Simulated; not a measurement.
# The vacancy V_O (site 1) in HfO2 (P2_1/c) at charge +1, part 2 of 2

How does the lattice of HfO2 (P2_1/c) respond to V_O (site 1) at charge +1, and which states lie at the filling edge? The model is a cell of 24 host atoms with 1 O taken out.

Plane-wave PAW DFT, r2SCAN; relaxation and single points of a defect supercell at fixed charge in a uniform background.

So far: Starting point; Relaxing the atoms, r2SCAN.

### 2. Relaxing the atoms, r2SCAN (continued)

Level of this step: plane-wave PAW DFT, r2SCAN; relaxation of all atoms of a defect supercell at fixed charge in a uniform background; PAW set soft_1.

The steps of the relaxation:

```tsv
step	energy less that of the first step (eV)	largest force component (eV/Å)
1	0.0000	2.2496
2	-0.5950	1.5383
3	-0.9623	0.2740
4	-0.9751	0.1573
5	-0.9851	0.0188
6	-0.9851	0.0183
```

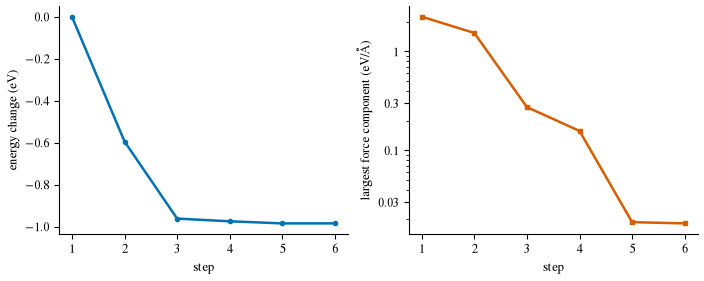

Energy and largest force along the relaxation.

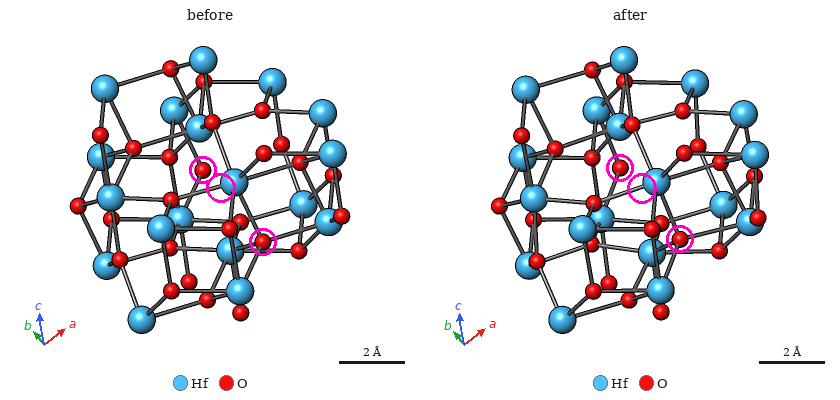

Before and after: the atoms that start within 5 Å of the centre. O10, which moves most, is ringed if it is among them. A ring with no atom in it marks the empty centre.

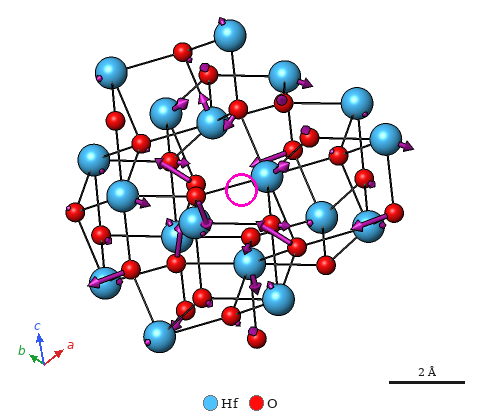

Displacements in the relaxation from the typed sites near the centre, exaggerated, the mean shift taken out; the longest in the cell stands for 0.17 Å. A ring marks the centre wherever it is empty.

The atoms that moved most (Å, from the sites as typed, ahead of the random displacement, the mean shift of all atoms taken out):

```tsv
atom	dx	dy	dz	length
O10	0.157	-0.002	0.053	0.166
O17	0.042	0.112	-0.078	0.143
O23	0.070	-0.110	-0.054	0.141
O20	-0.071	-0.059	0.100	0.136
O19	-0.054	0.072	0.074	0.117
Hf4	-0.037	0.054	-0.057	0.086
Hf6	-0.046	-0.047	0.042	0.078
Hf7	0.057	0.039	-0.017	0.071
```

The relaxed structure:

```xyz
23
Lattice="-0.8752 5.1813 5.2238 4.2395 0.0000 5.2282 5.1147 5.1813 0.0044" Properties=species:S:1:pos:R:3 pbc="T T T"
Hf    0.8155    2.3904    3.7027
Hf    4.9734    7.5727    8.9446
Hf    8.1268    4.9510    4.1295
Hf    2.9682    5.0211    4.0818
Hf    3.4267    2.8047    1.5229
Hf    7.6362    7.9450    6.7972
Hf    5.5218    5.4397    6.3000
Hf    0.3360    5.4148    6.3270
O     6.5323    3.8472    5.1165
O     1.5875    3.8470    5.1657
O     2.3414    1.2574    2.7470
O     6.6201    6.4535    7.9182
O     7.0198    6.5136    5.3477
O     1.9355    6.5186    5.3296
O     1.8262    3.9493    2.4896
O     6.1100    9.1083    7.7243
O     0.0944    1.8428    1.7206
O     4.2934    6.9159    6.9795
O     4.5622    4.3933    0.8918
O     4.1080    3.3973    3.5288
O     8.4119    8.5991    8.6777
O     4.7277    5.9809    4.4017
O     3.9235    5.9367    9.5846
```

The largest force component ends at 0.0183 eV/Å, within the tolerance of 0.02 eV/Å. The energy fell by 0.99 eV, counted from the randomly displaced start.

The atoms nearest to the centre after the run:

```tsv
atom	distance (Å)
Hf7	2.116
Hf6	2.117
Hf4	2.222
O10	2.376
O22	2.533
O20	2.701
O17	2.702
O18	2.815
O21	2.818
```

### 3. Levels and charges at this geometry

The relaxed structure is kept and the sampling changed to a 2×2×2 shifted mesh. This run also reports how far each state near the gap is spread, and the spin density at the nuclei.

The sampling is now a 2×2×2 shifted mesh.

qp1_M1.point/input.yaml

```yaml
crystal:
  checkpoint: "../qp1_M1.relax.run"
  host: checkpoint
total_charge: 1
basis:
  ecutwfc: 500
  xc_grid: 2
hamiltonian:
  xc: r2scan
  pseudopotentials: { kind: paw, paw: { folder: soft_1 } }
kpoints:
  mp_grid: { grid: [2, 2, 2], shift: [0.5, 0.5, 0.5] }
magnetization:
  spin_polarized: true
  initial_magnetization: 1
  spin_locking: { lock_magnetization: hard }
scf:
  occupations: { method: fermi_dirac, width: 0.01 }
  max_iter: 100
output:
  forces: true
  eigenvalues: true
  charged_corrections:
    epsilon: [[5.04, 0.0, 0.14], [0.0, 5.07, 0.0], [0.14, 0.0, 4.75]]
    static_epsilon: [[20.65, 0.0, 1.35], [0.0, 18.84, 0.0], [1.35, 0.0, 15.26]]
    defect_position: [0.529578, 0.626159, 0.303898]
  eigenstates: { localisation: true }
  populations: true
  efg: {}
checkpoint:
  read: "../qp1_M1.relax.run"
  write: "../qp1_M1.point.run"
  compress: false
  write_wavefunctions: false
  write_every: 100000
```

The run is started by

```console
$ dft run input.yaml --threads 4 --pin off --max-ram 7536MiB --backend cpu --events-out ev --progress --plain --runs-dir out
```

Numbers of over 12 decimals in the logs are rounded to 6 here.

Log:

```text
[...]
crystal.checkpoint: the structure is that of <dir>, a `relax` run, at its step 6: its result, under r2scan at a charge of 1 e; 23 atoms read, 0 with a starting moment; crystal.structure_sha256 for this input is
Hf: output.efg is read without spin–orbit coupling, which moves field gradients at and beside such atoms by some per cent and up to a factor of two; PAW files take it under magnetization.noncollinear and magnetization.spin_orbit
[...]
Crystal: 23 atoms, lattice volume = 276.914 Å³
Basis set: ecut = 500 eV, 7031 PW (Γ), exchange–correlation on 120×100×108 points (8 copies of the dense FFT grid, shifted against one another)
Bands: 179, of which v1, the nominal top of the filled ones, is band 149 counted from 1 (148 counted from 0)
Symmetry: 1 space group operations
[...]
k-points: 4 of 8 (time reversal used)
[...]
Stability of the state it starts from, as read at its close in the collinear treatment: not read, because the mixer in use, unlike msr1, does not test its closes by its own steps (another_mixer); its run was given moments
Starting moments: Σ|m| = 1 μB on 23 of 23 sites; this step starts from the density that it was given
[...]
SCF iter  12: F=-134460.101548 eV  HF=-134460.101548 eV  |F-HF|=1.08e-9  |Δ(HF+E_count)|=  3.20e-10  Δρ=6.85e-7 (↑6.85e-7 ↓6.63e-7)  dr2=3.25e-9  dr2_τ=4.56e-11  dr2_m=5.16e-11  M=1.000 μB ∫|m|=1.035 μB  ethr=5.81e-12  ⟨swp⟩=4.0  Hψ=3949  notcnv=0
SCF 1 converged in 12 iterations: F = -134460.101548 eV  dr2 = 3.25e-9
[...]
this state was not tested for a lower state beside it, because the mixer in use, unlike msr1, does not test its closes by its own steps (another_mixer; see scf.mixing.algorithm and scf.lower_state_search)
SCF converged after 12 iterations
Magnetization: 1.0000 μB (149.0000 up, 148.0000 down)
Absolute magnetization: 1.0339 μB (∫|ρ↑−ρ↓|, with the PAW one-centre terms)
[...]
Per-site moments (μB) at R_I (Å): [(0.00486009, 0.846557), (0.000978509, 0.833046), (0.000591991, 0.840666), [... 20 left out ...]
Free energy (F): -134460.101548 eV
[...]
Internal energy: -134460.101548 eV  (E = F + TS)
E sigma→0 (E₀):  -134460.101548 eV
Fermi energy:    15.513215 (↑ 15.954266, ↓ 14.094605) eV
[...]
--- Forces (eV/Å), atoms counted from 1 ---
  atom   1  Hf    -0.17750310    -0.05447707     0.00126506
  atom   2  Hf     0.06311556    -0.06828466    -0.04894735
  [... 1 atom left out ...]
  atom   4  Hf     0.13971248    -0.11666121     0.01388807
  [... 1 atom left out ...]
  atom   6  Hf     0.20992282    -0.09521301    -0.09549758
  atom   7  Hf    -0.17117264    -0.24183653    -0.18064462
  [... 2 atoms left out ...]
  atom  10  O     -0.06942520    -0.00559030     0.04028910
  [... 4 atoms left out ...]
  atom  15  O      0.04517110     0.06868277     0.10095976
  [... 1 atom left out ...]
  atom  17  O      0.02095834     0.00808392     0.10702003
  atom  18  O     -0.06009278    -0.01900049     0.25232960
  [... 1 atom left out ...]
  atom  20  O     -0.04586874     0.03649786    -0.16353653
  atom  21  O      0.02236788     0.06566198    -0.19544662
  atom  22  O      0.09809233     0.13087219     0.07949785
  [... 1 atom left out ...]
  max |Σ_I F_I| component: 1.56e-3 eV/Å
--- PAW observables at the nuclei: V_zz in 10²¹ V/m², potentials from the cell's mean, atoms counted from 1 ---
  [... 6 lines on atoms farther from the defect left out ...]
  atom   4  Hf V_zz =   +26.911806   η = 0.8107   by run symmetry: allowed
            electrostatic potential = -14184.840842 V   contact ρ = 8672070.771912 e/Å³   contact ρ_s (e/Å³): all electrons +2.263652, valence +2.091597
  [... 2 lines on atoms farther from the defect left out ...]
  atom   6  Hf V_zz =   +35.325315   η = 0.5001   by run symmetry: allowed
[...]
atom   7  Hf V_zz =   +29.903664   η = 0.4758   by run symmetry: allowed
[...]
atom  10  O  V_zz =    -1.533625   η = 0.9287   by run symmetry: allowed
[...]
atom  15  O  V_zz =    -1.292720   η = 0.9234   by run symmetry: allowed
[...]
atom  17  O  V_zz =    -1.489031   η = 0.2141   by run symmetry: allowed
[...]
atom  18  O  V_zz =    +1.314015   η = 0.3695   by run symmetry: allowed
[...]
atom  20  O  V_zz =    -2.246820   η = 0.7470   by run symmetry: allowed
[...]
atom  21  O  V_zz =    -1.252099   η = 0.0724   by run symmetry: allowed
[...]
atom  22  O  V_zz =    +2.617278   η = 0.9500   by run symmetry: allowed
[...]
F Makov-Payne    = n/a  (the rows are of the electrons' constant alone; dft place-levels tells what screens the charge)
[...]
--- Band table (eV; the first three rows and the last of 8) ---
[...]
[... further k-points left out ...]
--- Löwdin populations: 23 sites ---
  site symbol       q [e]    m [muB]
     0     Hf     24.4314     0.0173
     1     Hf     24.4497     0.0044
  [... 1 atom left out ...]
     3     Hf     24.5615     0.2229
  [... 1 atom left out ...]
     5     Hf     24.5382     0.2343
     6     Hf     24.5743     0.3008
  [... 2 atoms left out ...]
     9      O      6.7006     0.0144
  [... 4 atoms left out ...]
    14      O      6.7039     0.0051
  [... 1 atom left out ...]
    16      O      6.6674     0.0071
    17      O      6.6687     0.0049
  [... 1 atom left out ...]
    19      O      6.6658     0.0068
    20      O      6.6609     0.0125
    21      O      6.6679     0.0049
  [... 1 atom left out ...]
  spilling = 0.002823 (of n_electrons = 297.000000)
```

The job ended after 54 s (4 threads of Arm Neoverse V2, shared host; peak memory 1.7 GiB).

The column dr2 measures how far the density is from self-consistency, as an energy; F and HF (Harris–Foulkes) agree once it is small.

Under r2SCAN at a 2×2×2 shifted mesh the largest force component on this structure is 0.28 eV/Å, so it isn't at rest in these settings.

From eigenstates.tsv, first k-point; energies on the run's zero. The participation number counts the atoms that a state is spread over, of 23; bands count from 0.

```tsv
spin	band	energy (eV)	occupation	participation	largest share on	share
down	142	11.381	1.00	14.9	O14	0.11
down	143	11.493	1.00	12.0	O17	0.16
down	144	11.568	1.00	11.6	O22	0.18
down	145	11.649	1.00	12.7	O20	0.14
down	146	11.753	1.00	8.5	O23	0.21
down	147	12.040	1.00	8.8	O23	0.17
down	148	16.143	0.00	8.2	Hf6	0.20
down	149	17.204	0.00	12.2	Hf6	0.19
down	150	17.405	0.00	13.8	Hf4	0.14
down	151	17.550	0.00	12.3	Hf7	0.18
down	152	17.711	0.00	14.2	Hf1	0.15
up	143	11.471	1.00	11.4	O17	0.17
up	144	11.554	1.00	12.1	O22	0.17
up	145	11.624	1.00	12.9	O9	0.13
up	146	11.738	1.00	8.4	O23	0.22
up	147	12.021	1.00	8.7	O23	0.17
up	148	14.615	1.00	7.8	Hf7	0.22
up	149	17.093	0.00	11.3	Hf6	0.22
up	150	17.333	0.00	13.7	Hf4	0.15
up	151	17.482	0.00	12.4	Hf7	0.18
up	152	17.661	0.00	14.2	Hf1	0.15
up	153	17.945	0.00	12.4	Hf1	0.15
```

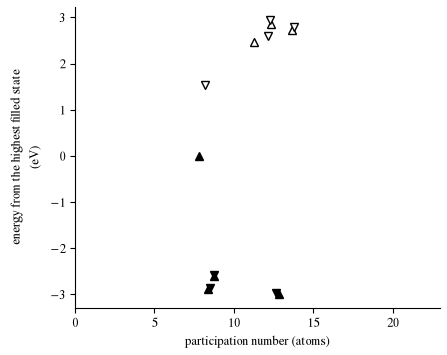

States next to the filling edge at the first k-point: energy against spread. Filled marks are occupied, open marks empty; triangles up and down are the spins.

Under r2SCAN at the first k-point of a 2×2×2 shifted mesh, the highest filled state is spin up, spread over 8 of 23 atoms, and the lowest empty one, 1.53 eV above it, is spin down, spread over 8 of 23 atoms.

Löwdin populations of the atoms near the centre, and their excess over far atoms of the same element, which can also hold differences between inequivalent host sites (the log counts sites from 0):

```tsv
atom	distance from the centre (Å)	electrons	excess
Hf7	2.12	24.574	0.128
Hf6	2.12	24.538	0.092
Hf4	2.22	24.562	0.115
O10	2.38	6.701	0.016
O22	2.53	6.668	-0.017
O20	2.70	6.666	-0.019
O17	2.70	6.667	-0.017
O18	2.82	6.669	-0.016
```

The largest moments in the atoms' spheres: Hf7 0.05, Hf4 0.04, Hf6 0.04, O10 0.02, O12 0.02, O21 0.02 μB.

Isotropic hyperfine couplings from the contact spin densities (Fermi contact term with core polarisation, no dipolar part), the largest:

```tsv
atom	isotope	distance from the centre (Å)	contact spin density (e/Å³)	A (MHz)
Hf7	177Hf	2.12	5.89	158.2
Hf6	177Hf	2.12	4.67	125.5
Hf4	177Hf	2.22	2.26	60.9
O12	17O	4.04	0.276	-24.8
Hf1	177Hf	3.71	0.702	18.9
O10	17O	2.38	0.155	-13.9
O20	17O	2.70	0.108	-9.7
O17	17O	2.70	0.0839	-7.5
O21	17O	2.82	0.0807	-7.2
O22	17O	2.53	0.0729	-6.5
```

From the caveats of place-levels on the r2SCAN run of this state at a 2×2×2 shifted mesh, each cut to its opening words:

- charge +1 (1 μB): the far atoms show a dipole or second moment of the defect's charge, for which the correction takes or leaves out 0.21 eV: further moments aren't read, and the [...]
- charge +1 (1 μB): its displacements don't fall off away from the defect: farther atoms stand 0.041 Å off the host's places
- charge +1 (1 μB): flagged: stability check not made

### 4. Summary of results

```
charge                                                                 : +1
total moment                                                           : 1.00 μB, locked in the input
energy gained in the first finished relaxation of this state as set up : 0.99 eV, from the randomly displaced start
largest displacement from the ideal sites                              : 0.17 Å
atoms nearest to the centre                                            : Hf 2.12, Hf 2.12, Hf 2.22, O 2.38, O 2.53, O 2.70, O 2.70 Å
correction by place-levels, image charge and alignment (r2SCAN)        : -0.22 eV
highest filled state at the first k-point                              : spin up, spread over 8 of 23 atoms
lowest empty state at the first k-point                                : 1.53 eV above it, spin down, spread over 8 of 23 atoms
```

In words: At charge +1 the cell relaxes by 0.99 eV from its start (a figure that depends in part on that start) in its first finished relaxation; after the last one (r2SCAN) atoms stand up to 0.17 Å from the ideal sites; at the first k-point the highest filled state is spread over 8 of 23 atoms and the lowest empty one lies 1.53 eV above it. place-levels (r2SCAN) holds charge +1 at 1 μB, and puts (+2/+1) at 2.71 eV and (+1/0) at 3.46 eV above the valence top, with a gap of 4.66 eV. The energy fell by 0.985 eV from the randomly displaced start; against the sites as typed, O10 ends farthest off, by 0.17 Å, once the mean shift is taken out. Against a neutral run at the same places, place-levels reads the difference in charge as narrow (0.99 Å where it is widest against the cell, wide from 1.09 Å); the carrier so read can be that of either run. What this leaves open: the images are only 6.7 Å apart; r2SCAN makes the gap too small and tends to spread out bound carriers; spin–orbit coupling, which can matter with heavy atoms, is left out; force components of up to 0.28 eV/Å remain in a run at the final settings.

[Logs are printed without paths, hosts, clocks, repeated set-up lines and the standing remarks that a program may print on its own settings, such as how far it seeks lower states.]

[Hosts, paths, dates, database ids (printed as entryN), source tags and the programs' standing remarks are cut or masked in the printed files.]

[A defect's name tells the site on which it was built; relaxed atoms can leave that site.]

[For some hosts the program warned that the k-mesh of the response run may be too coarse for force constants and the static dielectric constant; such warnings are not shown here.]
